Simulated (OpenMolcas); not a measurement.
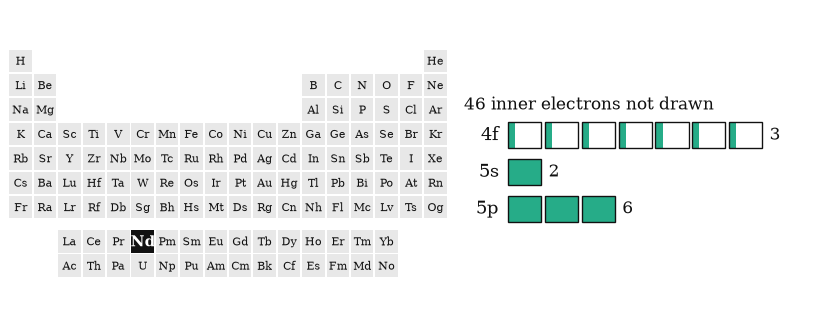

Left, the place of neodymium in the periodic table; right, the outer shells of the leading configuration of the lowest level: a box for each of the 2l + 1 orbitals, shaded by the share of the shell that is filled, with the electron count at the right.

Nd³⁺: multiconfigurational calculation (part 1 of 2)

- system: Nd³⁺, among 6 point charges of −0.5 e at 2.82 Å, tetragonal octahedron (D4h), axial distortion 1.03, whose field is part of the energies.
- method: state-averaged CASSCF, active space 3 electrons in the shell 4f, basis ANO-RCC-VDZP, DKH2 scalar Hamiltonian, spin-orbit coupling by RASSI with atomic mean-field integrals (OpenMolcas)

**The input**
```
&GATEWAY
Coord
1

Nd 0.0 0.0 0.0
Basis=ANO-RCC-VDZP
Group=XYZ
NoMove
AngMom=0.0 0.0 0.0
AMFI
XField
3 Angstrom 0
2.820000 0.000000 0.000000 -0.500000
0.000000 2.820000 0.000000 -0.500000
0.000000 0.000000 2.904600 -0.500000
&SEWARD
&RASSCF
FileOrb=start.orb
Symmetry=2
Spin=4
nActEl=3 0 0
Inactive=15 12
Ras2=0 7
CIRoot=35 35 1
SDav=35
CIMx=300
Iter=120 100
PrWF=0.3
OrbListing=Nothing
MaxOrb=0
>>> COPY $Project.JobIph JOB001
&RASSCF
FileOrb=start.orb
Symmetry=2
Spin=2
nActEl=3 0 0
Inactive=15 12
Ras2=0 7
CIRoot=112 112 1
SDav=112
CIMx=300
Iter=120 100
PrWF=0.3
OrbListing=Nothing
MaxOrb=0
CIOnly
>>> COPY $Project.JobIph JOB002
&RASSI
NrOfJobIphs=2 35 89
1 2 3 4 5 6 7 8 9 10 11 12 13 14 15 16 17 18 19 20 21 22 23 24 25 26 27
28 29 30 31 32 33 34 35
1 2 3 4 5 6 7 8 9 10 11 12 13 14 15 16 17 18 19 20 21 22 23 24 25 26 27
28 29 30 31 32 33 34 35 36 37 38 39 40 41 42 43 44 45 46 47 48 49 50 51
52 53 54 55 56 57 58 59 60 61 62 63 64 65 66 67 68 69 70 71 72 73 74 75
76 77 78 79 80 81 82 83 84 85 86 87 88 89
IphNames
JOB001
JOB002
EJob
SpinOrbit
DIPRint=1.0
SOCoupling=1000.0
Subsets=2
Property=9
'ANGMOM' 1 'ANGMOM' 2 'ANGMOM' 3 'MLTPL  1' 1 'MLTPL  1' 2 'MLTPL  1' 3
'AMFI' 1 'AMFI' 2 'AMFI' 3
SOProperty=3
'ANGMOM' 1 'ANGMOM' 2 'ANGMOM' 3
```

The file start.orb holds starting orbitals from an earlier step. A driver script formed the levels outside the program, from RASSI's spin-orbit matrix and the active-space energies, averaged over the components of each term or state.

Hardware: 1 CPU thread, shared host.

**Output (extracts)**
```
--- SEWARD ---
Basis set label: ND.ANO-RCC...7S6P4D2F1G.

      Electronic valence basis set:
      ------------------
      Associated Effective Charge  60.000000 au
      Associated Actual Charge     60.000000 au
      Nuclear Model: Point charge

      Shell  nPrim  nBasis  Cartesian Spherical Contaminant
         s      25       7        X
         p      22       6        X
         d      15       4                 X
         f      11       2                 X
         g       4       1                 X
                  Relativistic Douglas-Kroll-Hess integrals:
                    - DKH order of Hamiltonian: 2
                    - DKH order of Properties : 0
                  Atomic mean-field integrals
--- RASSCF ---
Wave function specifications:
      -----------------------------

      Number of closed shell electrons          54
      Number of electrons in active shells       3
      Max number of holes in RAS1 space          0
      Max nr of electrons in RAS3 space          0
      Number of inactive orbitals               27
      Number of active orbitals                  7
      Number of secondary orbitals              34
      Spin quantum number                      1.5
      State symmetry                             2
Orbital specifications:
      -----------------------

      Symmetry species                           1   2
                                                ag  au
      Frozen orbitals                            0   0
      Inactive orbitals                         15  12
      Active orbitals                            0   7
      RAS1 orbitals                              0   0
      RAS2 orbitals                              0   7
      RAS3 orbitals                              0   0
      Secondary orbitals                        21  13
      Deleted orbitals                           0   0
      Number of basis functions                 36  32
      Number of CSFs                            35
      Number of root(s) required                35
      Iter CI   SX   CI       RASSCF       Energy    max ROT     max BLB   max BLB  Level Ln srch  Step   QN
          iter iter root      energy       change     param      element    value   shift minimum  type update
 Nr of preliminary CI iterations:   1
      Total energies have been shifted. Add                -9000.00 au
        1   1    7    0  -616.25146530    0.00E+00  -9.23E-02   10  23 2 -2.00E-01*  0.08   0.00    SX    NO
        2   1    7    0  -616.32732450   -7.59E-02*  5.14E-02   10  23 1  7.70E-02*  0.37   0.00    SX    NO
        3   1    6    0  -616.33905429   -1.17E-02*  1.70E-02   12  25 1 -2.79E-02*  0.26   0.00    SX    NO
        4   1    6    0  -616.34052166   -1.47E-03*  7.99E-03   10  23 1  1.16E-02*  0.30   0.00    SX    NO
        5   1    6    0  -616.34078554   -2.64E-04* -2.15E-03   12  25 1 -4.81E-03*  0.29   0.71    QN   YES
        6   1    4    0  -616.34083757   -5.20E-05* -1.03E-04   11  21 2  2.53E-04*  0.29   1.01    QN   YES
        7   1    4    0  -616.34083766   -8.89E-08* -6.33E-05   10  20 2  6.43E-05   0.29   1.16    QN   YES
        8   1    4    0  -616.34083767   -8.24E-09   2.36E-05   11  21 2 -1.32E-05   0.29   0.77    QN   YES
      Convergence after  8 iterations
        9   1    4    0  -616.34083767   -1.14E-09   2.36E-05   12  16 2  2.79E-06   0.29   0.77    QN   YES
      Natural orbitals and occupation numbers for root  1
      sym 2:   0.189478   0.727971   0.189478   0.751095   0.309595   0.522787   0.309595
      Natural orbitals and occupation numbers for root  2
      sym 2:   0.575624   0.570901   0.009607   0.429018   0.470081   0.520822   0.423945
      Natural orbitals and occupation numbers for root  3
      sym 2:   0.009607   0.575624   0.570901   0.429018   0.423945   0.520822   0.470081
::    RASSCF root number  1 Total energy:  -9616.40759676
::    RASSCF root number  2 Total energy:  -9616.40759529
::    RASSCF root number  3 Total energy:  -9616.40759529
::    RASSCF root number  4 Total energy:  -9616.40759392
::    RASSCF root number  5 Total energy:  -9616.40752271
::    RASSCF root number  6 Total energy:  -9616.40752260
::    RASSCF root number  7 Total energy:  -9616.40744637
::    RASSCF root number  8 Total energy:  -9616.40743293
::    RASSCF root number  9 Total energy:  -9616.40743293
::    RASSCF root number 10 Total energy:  -9616.40741300
::    RASSCF root number 11 Total energy:  -9616.40740703
::    RASSCF root number 12 Total energy:  -9616.40740703
::    RASSCF root number 13 Total energy:  -9616.40739299
::    RASSCF root number 14 Total energy:  -9616.34095694
::    RASSCF root number 15 Total energy:  -9616.34095694
::    RASSCF root number 16 Total energy:  -9616.34085598
::    RASSCF root number 17 Total energy:  -9616.34083892
::    RASSCF root number 18 Total energy:  -9616.34081323
::    RASSCF root number 19 Total energy:  -9616.34078977
::    RASSCF root number 20 Total energy:  -9616.34078977
::    RASSCF root number 21 Total energy:  -9616.34070597
::    RASSCF root number 22 Total energy:  -9616.30296844
::    RASSCF root number 23 Total energy:  -9616.30296844
::    RASSCF root number 24 Total energy:  -9616.30296385
::    RASSCF root number 25 Total energy:  -9616.30274641
::    RASSCF root number 26 Total energy:  -9616.30272131
::    RASSCF root number 27 Total energy:  -9616.30264308
::    RASSCF root number 28 Total energy:  -9616.30262654
::    RASSCF root number 29 Total energy:  -9616.30262654
::    RASSCF root number 30 Total energy:  -9616.30248944
--- RASSCF ---
Wave function specifications:
      -----------------------------

      Number of closed shell electrons          54
      Number of electrons in active shells       3
      Max number of holes in RAS1 space          0
      Max nr of electrons in RAS3 space          0
      Number of inactive orbitals               27
      Number of active orbitals                  7
      Number of secondary orbitals              34
      Spin quantum number                      0.5
      State symmetry                             2
Orbital specifications:
      -----------------------

      Symmetry species                           1   2
                                                ag  au
      Frozen orbitals                            0   0
      Inactive orbitals                         15  12
      Active orbitals                            0   7
      RAS1 orbitals                              0   0
      RAS2 orbitals                              0   7
      RAS3 orbitals                              0   0
      Secondary orbitals                        21  13
      Deleted orbitals                           0   0
      Number of basis functions                 36  32
      Number of CSFs                           112
      Number of root(s) required               112
      Iter CI   SX   CI       RASSCF       Energy    max ROT     max BLB   max BLB  Level Ln srch  Step   QN
          iter iter root      energy       change     param      element    value   shift minimum  type update
 Nr of preliminary CI iterations:   1
        1   1    0    0 -9616.24002856    0.00E+00   0.00E+00   16  29 2 -7.16E-03*  0.00   0.00    SX    NO
      Natural orbitals and occupation numbers for root  1
      sym 2:   0.448163   0.471804   0.433687   0.406148   0.394031   0.425509   0.420659
      Natural orbitals and occupation numbers for root  2
      sym 2:   0.394031   0.471804   0.448163   0.406148   0.420659   0.425509   0.433687
      Natural orbitals and occupation numbers for root  3
      sym 2:   0.396594   0.468556   0.396594   0.434993   0.437247   0.428770   0.437247
::    RASSCF root number  1 Total energy:  -9616.34191444
::    RASSCF root number  2 Total energy:  -9616.34191444
::    RASSCF root number  3 Total energy:  -9616.34191005
::    RASSCF root number  4 Total energy:  -9616.34188467
::    RASSCF root number  5 Total energy:  -9616.34188467
::    RASSCF root number  6 Total energy:  -9616.34188425
::    RASSCF root number  7 Total energy:  -9616.34180888
::    RASSCF root number  8 Total energy:  -9616.34180131
::    RASSCF root number  9 Total energy:  -9616.34179299
::    RASSCF root number 10 Total energy:  -9616.34179033
::    RASSCF root number 11 Total energy:  -9616.34179033
::    RASSCF root number 12 Total energy:  -9616.32017920
::    RASSCF root number 13 Total energy:  -9616.32017864
::    RASSCF root number 14 Total energy:  -9616.32012375
::    RASSCF root number 15 Total energy:  -9616.32012375
::    RASSCF root number 16 Total energy:  -9616.32010515
::    RASSCF root number 17 Total energy:  -9616.32009088
::    RASSCF root number 18 Total energy:  -9616.32008738
::    RASSCF root number 19 Total energy:  -9616.32008738
::    RASSCF root number 20 Total energy:  -9616.32008614
::    RASSCF root number 21 Total energy:  -9616.30868752
::    RASSCF root number 22 Total energy:  -9616.30867454
::    RASSCF root number 23 Total energy:  -9616.30867454
::    RASSCF root number 24 Total energy:  -9616.30865761
::    RASSCF root number 25 Total energy:  -9616.30851479
::    RASSCF root number 26 Total energy:  -9616.30849061
::    RASSCF root number 27 Total energy:  -9616.30849061
::    RASSCF root number 28 Total energy:  -9616.30844590
::    RASSCF root number 29 Total energy:  -9616.30844590
::    RASSCF root number 30 Total energy:  -9616.30841570
```

(Continued in part 2.) Outcome of the run: converged.

Timing: the OpenMolcas run behind this took 42 s of wall time on one thread (processor not recorded).
